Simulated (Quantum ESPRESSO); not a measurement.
# Near-edge structure at the In K edge of In (I4/mmm), part 2 of 4

Aim: the near-edge shape at the In K edge of In (I4/mmm), and what the core hole does to it.

Quantum ESPRESSO 7.5; X-ray absorption near-edge structure, plane-wave PAW LDA, one-electron final states by a Lanczos continued fraction.

So far. Step 2 (The field without a hole): The mesh shows no gap, so the system is treated as a metal and the core electron is put at the Fermi level (neutral cell). Step 3 (Spectrum without a core hole, In atom 1): Main maxima below 30 eV (height): 6.8 eV (1.13) and 23.4 eV (1.21). A K edge sees empty p states on the absorber.

## (6) Supercell with XCH, In atom 1

Level of this step: plane-wave PAW DFT, LDA, scalar-relativistic, self-consistent field (Quantum ESPRESSO).

The holes are 5.7 Å apart. The excited electron is kept in the cell, where it fills the lowest empty states and screens the hole.

File scf.in:

```
&control
   calculation='scf', prefix='x', pseudo_dir='../pp', outdir='tmp', tprnfor=.true.
/
&system
   ibrav=0, nat=6, ntyp=2, nbnd=49
   ecutwfc=41, ecutrho=240
   occupations='smearing', smearing='mv', degauss=0.015
/
&electrons
   conv_thr=6.0e-08, electron_maxstep=120
   mixing_beta=0.5
/
ATOMIC_SPECIES
In0 1.0 In.lda-dn-kjpaw-1sch.UPF
In 1.0 In.lda-dn-kjpaw.UPF
CELL_PARAMETERS angstrom
  -4.87641000 1.62547000 2.47370000
  -4.87641000 -1.62547000 -2.47370000
  0.00000000 -3.25094000 4.94740000
ATOMIC_POSITIONS crystal
In0  0.00000000 0.00000000 0.00000000
In   0.16666667 0.16666667 0.50000000
In   0.33333333 0.33333333 0.00000000
In   0.50000000 0.50000000 0.50000000
In   0.66666667 0.66666667 0.00000000
In   0.83333333 0.83333333 0.50000000
K_POINTS automatic
5 5 5 0 0 0
```

Command:

```sh
> OMP_NUM_THREADS=1 mpirun --oversubscribe --bind-to none -np 4 pw.x -nk 4 -in scf.in > scf.out
```

Log:

```text
     [... banner and references ...]
[banner, memory and clock lines left out]
using ibrav=0 with symmetry is DISCOURAGED, use correct ibrav instead

     G-vector sticks info

     bravais-lattice index     =            0
     lattice parameter (alat)  =      10.7798  a.u.
     unit-cell volume          =    1058.5534 (a.u.)^3
     number of atoms/cell      =            6
     number of atomic types    =            2
     number of electrons       =        79.00
     number of Kohn-Sham states=           49
     kinetic-energy cutoff     =      41.0000  Ry
     charge density cutoff     =     240.0000  Ry
     scf convergence threshold =      6.0E-08
     mixing beta               =       0.5000
     number of iterations used =            8  plain     mixing
     Exchange-correlation= SLA  PZ   NOGX NOGC
                           (   1   1   0   0   0   0   0)

     celldm(1)=  10.779843  celldm(2)=   0.000000  celldm(3)=   0.000000
     celldm(4)=   0.000000  celldm(5)=   0.000000  celldm(6)=   0.000000

     crystal axes: (cart. coord. in units of alat)
               a(1) = (  -0.854844   0.284948   0.433644 )
               a(2) = (  -0.854844  -0.284948  -0.433644 )
               a(3) = (   0.000000  -0.569896   0.867288 )

     reciprocal axes: (cart. coord. in units 2 pi/alat)
               b(1) = ( -0.584902  0.877354  0.576510 )
               b(2) = ( -0.584902 -0.877354 -0.576510 )
               b(3) = ( -0.000000 -0.877354  0.576510 )

     PseudoPot. #1 for In:     Pseudo is Projector augmented-wave + core cor, Zval = 14.0

     PseudoPot. #2 for In:     Pseudo is Projector augmented-wave + core cor, Zval = 13.0

[...]
k =-0.4679-0.1755 0.1153 (  4706 PWs)   bands (ev):

[...]
k =-0.4679-0.3509 0.2306 (  4695 PWs)   bands (ev):

[...]
k = 0.0000 0.3509 0.6918 (  4690 PWs)   bands (ev):

[...]
k = 0.0000 1.0528 0.2306 (  4701 PWs)   bands (ev):

[...]
15.4312

          k =-0.0000 0.8774 0.3459 (  4705 PWs)   bands (ev):

[...]
4.3539   4.9372   6.2069   6.6188   7.7468   8.9434   9.5382   9.9822
    11.3572  11.5131  12.0580  12.1071  14.0703  14.3218  14.8482  14.9281
    15.3336

     the Fermi energy is    10.2588 ev

!    total energy              =   -2393.24719081 Ry
     total all-electron energy =    -68458.922034 Ry
     estimated scf accuracy    <       0.00000001 Ry
     smearing contrib. (-TS)   =       0.00006018 Ry
     internal energy E=F+TS    =   -2393.24725099 Ry

     The total energy is F=E-TS. E is the sum of the following terms:
     one-electron contribution =    -219.82352606 Ry
     hartree contribution      =     183.38106758 Ry
     xc contribution           =    -275.22452927 Ry
     ewald contribution        =    -535.78976109 Ry
     one-center paw contrib.   =   -1545.79050215 Ry

     convergence has been achieved in   8 iterations

     Forces acting on atoms (cartesian axes, Ry/au):

     atom    1 type  1   force =    -0.00000000    0.00000000    0.00000000
     atom    2 type  2   force =    -0.00074226   -0.00000000   -0.00000000
     atom    3 type  2   force =    -0.00206117    0.00000000   -0.00000000
     atom    4 type  2   force =    -0.00000000    0.00000000    0.00000000
     atom    5 type  2   force =     0.00206117   -0.00000000    0.00000000
     atom    6 type  2   force =     0.00074226   -0.00000000    0.00000000

     Total force =     0.003098     Total SCF correction =     0.000046

     XML data file, charge density, pseudopotentials, collected wavefunctions
```

Run time: 38 s. Hardware: 4 MPI ranks of Intel Xeon Platinum 8488C (Sapphire Rapids), shared host; peak memory 0.17 GiB.

Energy with the hole: -931431.085 eV, cores included.

## (7) Spectrum with XCH, In atom 1

The Lanczos recursion gives the spectrum without computing empty bands; each polarisation needs a run of its own on the full k mesh. xe0 is set between filled and empty states, and states below it are cut, here at the Fermi level, which holds the excited electron. The file of filecore holds the core orbital, taken from the hole-free data set.

File xspectra.in:

```
&input_xspectra
   calculation='xanes_dipole', edge='K'
   prefix='x', outdir='tmp', xiabs=1, xe0=10.2588
   xonly_plot=.false., x_save_file='xanes.sav'
   xniter=3000, xcheck_conv=20, xerror=0.005
   xcoordcrys=.false., xepsilon(1)=1, xepsilon(2)=0, xepsilon(3)=0
/
&plot
   xnepoint=501, xemin=-10, xemax=70, terminator=.true., cut_occ_states=.true.
   xgamma=0.4
/
&pseudos
   filecore='../In.wfc'
/
&cut_occ
   cut_desmooth=0.1, cut_stepl=0.05, cut_stepu=0.05, cut_ierror=1e-5
/
5 5 5 0 0 0
```

xspectra_1.in, as its differences from xspectra.in of step 7:

```diff
@@ -5,3 +5,3 @@
    xniter=3000, xcheck_conv=20, xerror=0.005
-   xcoordcrys=.false., xepsilon(1)=1, xepsilon(2)=0, xepsilon(3)=0
+   xcoordcrys=.false., xepsilon(1)=0, xepsilon(2)=1, xepsilon(3)=0
 /
```

xspectra_2.in, as its differences from xspectra_1.in of step 7:

```diff
@@ -5,3 +5,3 @@
    xniter=3000, xcheck_conv=20, xerror=0.005
-   xcoordcrys=.false., xepsilon(1)=0, xepsilon(2)=1, xepsilon(3)=0
+   xcoordcrys=.false., xepsilon(1)=0, xepsilon(2)=0, xepsilon(3)=1
 /
```

Command:

```sh
> OMP_NUM_THREADS=1 mpirun --oversubscribe --bind-to none -np 4 xspectra.x -nk 4 -in xspectra.in > xspectra.out
```

Log:

```text
     [... banner and references ...]
Reading input_file

     calculation: xanes_dipole

     xepsilon  [cartesian coordinates]:   1.000000   0.000000   0.000000

     xonly_plot: FALSE
        => complete calculation: Lanczos + spectrum plot

     filecore (core-wavefunction file): ../In.wfc

     main plot parameters:
        cut_occ_states: TRUE
        gamma_mode:  constant
        -> using xgamma [eV]:  0.40
        xemin [eV]: -10.00
        xemax [eV]:  70.00
        xnepoint:  501
        xe0 [eV]:  10.258800 (energy zero read in input file)

     WARNING: variable ef_r is obsolete

                      Reading SCF save directory: x.save

     tmp/x.save/

     Exchange-correlation= PZ
                           (   1   1   0   0   0   0   0)

     G-vector sticks info

                           Getting the Fermi energy

     From SCF save directory:
        ehomo [eV]:   10.6171 (highest occupied level)
        elumo [eV]:   10.6423 (lowest occupied level)
        ef    [eV]:   10.6171

     -> ef (in eV) will be written in x_save_file

                           Energy zero of the spectrum

     -> ef will NOT be used as energy zero of the spectrum
       (because xe0 read in input file)

     G-vector sticks info

     bravais-lattice index     =            0
     lattice parameter (alat)  =      10.7798  a.u.
     unit-cell volume          =    1058.5534 (a.u.)^3
     number of atoms/cell      =            6
     number of atomic types    =            2
     number of electrons       =        79.00
     number of Kohn-Sham states=           49
     kinetic-energy cutoff     =      41.0000  Ry
     charge density cutoff     =     240.0000  Ry
     Exchange-correlation= PZ
                           (   1   1   0   0   0   0   0)

     celldm(1)=  10.779843  celldm(2)=   0.000000  celldm(3)=   0.000000
     celldm(4)=   0.000000  celldm(5)=   0.000000  celldm(6)=   0.000000

     crystal axes: (cart. coord. in units of alat)
               a(1) = (  -0.854844   0.284948   0.433644 )
               a(2) = (  -0.854844  -0.284948  -0.433644 )
               a(3) = (   0.000000  -0.569896   0.867288 )

     reciprocal axes: (cart. coord. in units 2 pi/alat)
               b(1) = ( -0.584902  0.877354  0.576510 )
               b(2) = ( -0.584902 -0.877354 -0.576510 )
               b(3) = ( -0.000000 -0.877354  0.576510 )

     PseudoPot. #1 for In:     Pseudo is Projector augmented-wave + core cor, Zval = 14.0

     PseudoPot. #2 for In:     Pseudo is Projector augmented-wave + core cor, Zval = 13.0

     atomic species   valence    mass     pseudopotential
     In0              14.00     1.00000     In( 1.00)
     In               13.00     1.00000     In( 1.00)

      4 Sym. Ops., with inversion, found

   Cartesian axes

     site n.     atom                  positions (alat units)
         1        In0    tau(   1) = (   0.0000000   0.0000000   0.0000000  )
         2        In     tau(   2) = (  -0.2849479  -0.2849479   0.4336441  )
         3        In     tau(   3) = (  -0.5698957  -0.0000000   0.0000000  )
         4        In     tau(   4) = (  -0.8548436  -0.2849479   0.4336441  )
         5        In     tau(   5) = (  -1.1397914  -0.0000000   0.0000000  )
         6        In     tau(   6) = (  -1.4247393  -0.2849479   0.4336441  )

     number of k points=   125  Marzari-Vanderbilt smearing, width (Ry)=  0.0150

     Number of k-points >= 100: set verbosity='high' to print them.

     Dense  grid:    66489 G-vectors     FFT dimensions: (  54,  54,  60)

     Smooth grid:    37463 G-vectors     FFT dimensions: (  45,  45,  45)

     The potential is recalculated from file :
     tmp/x.save/charge-density

     Starting wfcs are   54 atomic wfcs
     Checking if some PAW data can be deallocated...

               Reading core wavefunction file for the absorbing atom

     ../In.wfc successfully read

                              Attributing the PAW radii
                     for the absorbing atom [units: Bohr radius]

        PAW proj 1: r_paw(l= 0)= 3.00  (1.5*r_cut)
        PAW proj 2: r_paw(l= 0)= 3.00  (1.5*r_cut)
        PAW proj 3: r_paw(l= 1)= 3.75  (1.5*r_cut)
        PAW proj 4: r_paw(l= 1)= 3.75  (1.5*r_cut)
        PAW proj 5: r_paw(l= 2)= 2.55  (1.5*r_cut)
        PAW proj 6: r_paw(l= 2)= 2.55  (1.5*r_cut)

        NB: The calculation will not necessary use all these r_paw values.
            - For a edge in the electric-dipole approximation,
              only the r_paw(l=1) values are used.
            - For a K edge in the electric-quadrupole approximation,
              only the r_paw(l=2) values are used.

            - For a L2 or L3 edge in the electric-quadrupole approximation,

              all projectors (s, p and d) are used.

                          Starting XANES calculation
                     in the electric dipole approximation

     Method of calculation based on the Lanczos recursion algorithm
        - STEP 1: Construction of a kpoint-dependent Lanczos basis,
          in which the Hamiltonian is tridiagonal (each 'iter'
          corresponds to the calculation of one more Lanczos vector)
        - STEP 2: Calculation of the cross-section as a continued fraction
          averaged over the k-points.

     ... Begin STEP 1 ...

        Radial transition matrix element(s) used in the calculation of the
        initial vector of the Lanczos basis (|tilde{phi}_abs> normalized)
        | For PAW proj. (l=1) #1: radial matrix element =   0.001086855
        | For PAW proj. (l=1) #2: radial matrix element =   0.001539372

NB: the    32 k-point are not all listed below because npool=  4
        |-------------------------------------------------------------
        ! k-point #     1:  (-0.0000,  0.0000,  0.0000),  0.0160,   1
        |-------------------------------------------------------------
 okvan= T
        |   Norm of the initial Lanczos vector: 0.18409553E-02
        |   Estimated error at iter     20:   1.01224330
        |   Estimated error at iter     40:   0.52539613
        |   Estimated error at iter     60:   0.40022325
        |   Estimated error at iter     80:   0.18048175
        |   Estimated error at iter    100:   0.32067375
[...]
!   => CONVERGED at iter    280 with error=  0.00433644
        |-------------------------------------------------------------
        ! k-point #     2:  (-0.0000, -0.1755,  0.1153),  0.0160,   1
        |-------------------------------------------------------------
 okvan= T
        |   Norm of the initial Lanczos vector: 0.18409554E-02
[...]
!   => CONVERGED at iter    440 with error=  0.00384259
        |-------------------------------------------------------------
     [... 29 further k-points ...]
        ! k-point #    32:  (-0.2340, -0.1755,  0.1153),  0.0160,   1
        |-------------------------------------------------------------
 okvan= T
        |   Norm of the initial Lanczos vector: 0.18409555E-02
[...]
|   Estimated error at iter    460:   0.01038267
        |   Estimated error at iter    480:   0.00969767
        |   Estimated error at iter    500:   0.00856857
        !   => CONVERGED at iter    520 with error=  0.00425002

     Results of STEP 1 successfully written in x_save_file
     x_save_file name:
     ->  xanes.sav
     x_save_file version:  2

     ... End STEP 1 ...

     ... Begin STEP 2 ...

     The spectrum is calculated using the following parameters:
        xe0 [eV]:   10.2588
        the occupied states are elimintate from the spectrum
        xemin [eV]: -10.00
        xemax [eV]:  70.00
        xnepoint:  501
        constant broadening parameter [eV]:    0.400
        Core level energy [eV]: -0.2794E+05
         (from electron binding energy of neutral atoms in X-ray data booklet)

     Cross-section successfully written in xanes.dat

     ... End STEP 2 ...

                                END JOB XSpectra
```

Run time: 3.2 min. Hardware: 4 MPI ranks; peak memory 0.12 GiB; 13 min of CPU time.

The In K spectrum, In atom 1, excited-electron core hole (neutral cell) (energy from the energy zero of the input (xe0, at the border of filled and empty states); intensity scaled to a mean of 1 over the first 20 eV; folded afterwards to Lorentzian half width 3.96 eV; the points at xe0, where the cut of filled states can leave a spike, are interpolated; polarised curves are means over the symmetry-equivalent atoms):

```
E (eV)  isotropic  ε ⊥ c  ε ∥ c
  -2.0       0.54   0.54   0.56
  -0.5       0.74   0.73   0.76
   1.0       0.94   0.93   0.97
   2.5       1.10   1.09   1.13
   4.0       1.18   1.17   1.19
   5.5       1.18   1.18   1.18
   7.0       1.13   1.13   1.11
   8.5       1.05   1.06   1.02
  10.0       0.98   0.99   0.95
  11.5       0.91   0.92   0.90
  13.0       0.88   0.88   0.88
  14.5       0.88   0.86   0.90
  16.0       0.90   0.88   0.93
  17.5       0.94   0.92   0.97
  19.0       0.98   0.97   1.01
  20.5       1.02   1.01   1.03
  22.0       1.03   1.03   1.03
  23.5       1.01   1.02   0.98
  25.0       0.97   0.99   0.93
  26.5       0.92   0.94   0.90
  28.0       0.89   0.89   0.89
  29.5       0.88   0.87   0.89
  31.0       0.88   0.87   0.88
```

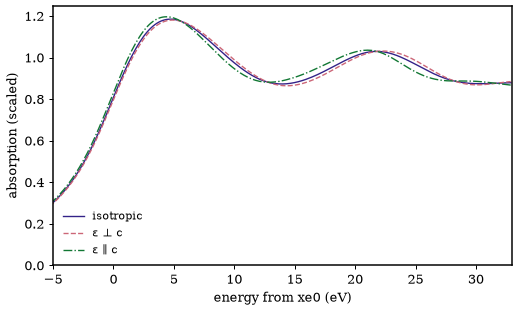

The In K edge, In atom 1, excited-electron core hole (neutral cell): main maxima at 4.7 and 21.8 eV.

Main maxima below 30 eV (height): 4.7 eV (1.19) and 21.8 eV (1.03). 

## (8) Spectrum with XCH, other settings, In atom 1

This attempt departs from the first core-hole run: k mesh from sound to 1×1×1.

Edit xspectra.in of step 7 so:

```diff
@@ -17,2 +17,2 @@
 /
-5 5 5 0 0 0
+1 1 1 0 0 0
```

Command:

```sh
> OMP_NUM_THREADS=1 mpirun --oversubscribe --bind-to none -np 4 xspectra.x -in xspectra.in > xspectra.out
```

Log:

```text
     [... banner and references ...]
Reading input_file

     calculation: xanes_dipole

     xepsilon  [cartesian coordinates]:   1.000000   0.000000   0.000000

     xonly_plot: FALSE
        => complete calculation: Lanczos + spectrum plot

     filecore (core-wavefunction file): ../In.wfc

     main plot parameters:
        cut_occ_states: TRUE
        gamma_mode:  constant
        -> using xgamma [eV]:  0.40
        xemin [eV]: -10.00
        xemax [eV]:  70.00
        xnepoint:  501
        xe0 [eV]:  10.258800 (energy zero read in input file)

[...]
x_save_file name:
     ->  xanes.sav
     x_save_file version:  2

     ... End STEP 1 ...

     ... Begin STEP 2 ...

     The spectrum is calculated using the following parameters:
        xe0 [eV]:   10.2588
        the occupied states are elimintate from the spectrum
        xemin [eV]: -10.00
        xemax [eV]:  70.00
        xnepoint:  501
        constant broadening parameter [eV]:    0.400
        Core level energy [eV]: -0.2794E+05
         (from electron binding energy of neutral atoms in X-ray data booklet)

     Cross-section successfully written in xanes.dat

     ... End STEP 2 ...

                                END JOB XSpectra
```

Elapsed: 7.3 s, on 4 MPI ranks; peak memory 0.1 GiB; 26 s of CPU time.

The run finished. A setting was moved off its sound value on purpose, so it serves as a test and not as the result.

The fault put into the input: the spectrum is summed over the zone centre alone.

The scaled spectrum changes by 17 % r.m.s. Another feature, at 8.6 eV (1.25), becomes the highest below 24 eV; the one at 4.7 eV is gone.

```
E (eV)  first run  this run
  -2.0       0.54      0.36
  -0.5       0.74      0.48
   1.0       0.94      0.64
   2.5       1.10      0.81
   4.0       1.18      0.96
   5.5       1.18      1.10
   7.0       1.13      1.21
   8.5       1.05      1.25
  10.0       0.98      1.20
  11.5       0.91      1.06
  13.0       0.88      0.95
  14.5       0.88      0.93
  16.0       0.90      0.96
  17.5       0.94      1.01
  19.0       0.98      1.02
  20.5       1.02      0.99
  22.0       1.03      0.95
  23.5       1.01      0.89
  25.0       0.97      0.81
  26.5       0.92      0.75
  28.0       0.89      0.73
  29.5       0.88      0.76
  31.0       0.88      0.82
```

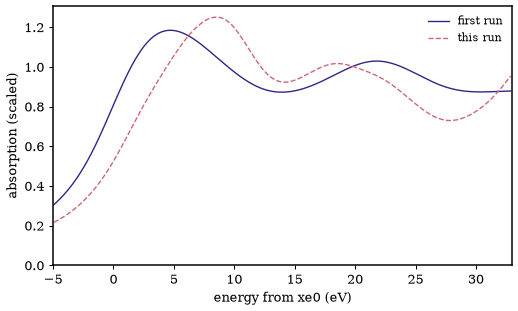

This run beside the first core-hole run.

## (9) The atom with a core hole

The transition-state run needs a data set with half a core electron removed.

File In.lda-dn-kjpaw-1shch.ld1.in:

```
&input
   title='In', zed=49., rel=1, iswitch=3, dft='PZ',
   config='1s1.5 2s2 2p6 3s2 3p6 3d10 4s2 4p6 5s2 5p1.5 4d10'
/
&inputp
   file_pseudopw='In.lda-dn-kjpaw-1shch.UPF', author='',
   lpaw=.true.,
   pseudotype=3,
   lloc=-1,
   rcloc=1.9,
   which_augfun='PSQ',
   rmatch_augfun_nc=.true.,
   nlcc=.true.,
   new_core_ps=.true.,
   rcore=1.2,
   tm=.true.,
   zval=13.5,
   lgipaw_reconstruction=.true., use_paw_as_gipaw=.true.
/
6
5S  1  0  2.00  0.00  1.80  2.00  0.0
5S  1  0  0.00  3.00  1.80  2.00  0.0
5P  2  1  1.50  0.00  1.90  2.50  0.0
5P  2  1  0.00  6.00  1.90  2.50  0.0
4D  3  2  10.00  0.00  1.40  1.70  0.0
4D  3  2  0.00  5.00  1.40  1.70  0.0
```

Command:

```sh
> ld1.x < In.lda-dn-kjpaw-1shch.ld1.in > In.lda-dn-kjpaw-1shch.ld1.out
```

Log:

```text
     [... banner and references ...]
PAW data will be used for GIPAW calculation
     --------------------------- All-electron run ----------------------------

     In
     scalar relativistic calculation

     atomic number is 49.00
     dft =PZ   lsd =0 sic =0 latt =0  beta=0.20 tr2=1.0E-14
     Exchange-correlation= PZ
                           (   1   1   0   0   0   0   0)
     mesh =1241 r(mesh) = 100.30140 a.u. xmin = -7.00 dx = 0.01250
     1 Ry =  13.60569312 eV, c = 137.03599908

     n l     nl                  e(Ry)          e(Ha)          e(eV)
[...]
3 2     4D   1(10.00)       -1.64291       -1.64291        0.00000

     eps = 6.5E-16  iter =  4

     Etot =  -10728.844768 Ry,   -5364.422384 Ha, -145973.369472 eV
     Etotps =  -394.718210 Ry,    -197.359105 Ha,   -5370.414834 eV

     Ekin =     239.484588 Ry,     119.742294 Ha,    3258.353814 eV
     Encl =    -453.033797 Ry,    -226.516899 Ha,   -6163.838822 eV
     Ehrt =     111.841866 Ry,      55.920933 Ha,    1521.686108 eV
     Ecxc =    -293.010867 Ry,    -146.505433 Ha,   -3986.615934 eV
     (Ecc =     -23.854825 Ry,     -11.927413 Ha,    -324.561430 eV)

     ---------------------- End of pseudopotential test ----------------------
```

Run time: 1 s. Hardware: 1 MPI rank; peak memory 0.12 GiB.

(Part 2 of 4 ends here.)

[Banner, clock and machine lines of the logs are left out without a mark of their own.]

[Logs are printed without paths, hosts, clocks, repeated set-up lines and the standing remarks that a program may print on its own settings, such as how far it seeks lower states.]

[Hosts, paths, dates, database ids (printed as entryN), source tags and the programs' standing remarks are cut or masked in the printed files.]

[Lists of maxima count a maximum above −3 eV only where it reaches 4 % of the highest in the window and stands out from its surroundings by 2 % of it (1.5 % where it reaches 55 %); shoulders and weaker maxima are passed over, and of the rest the first, up to two pre-edge ones and the few strongest are named.]
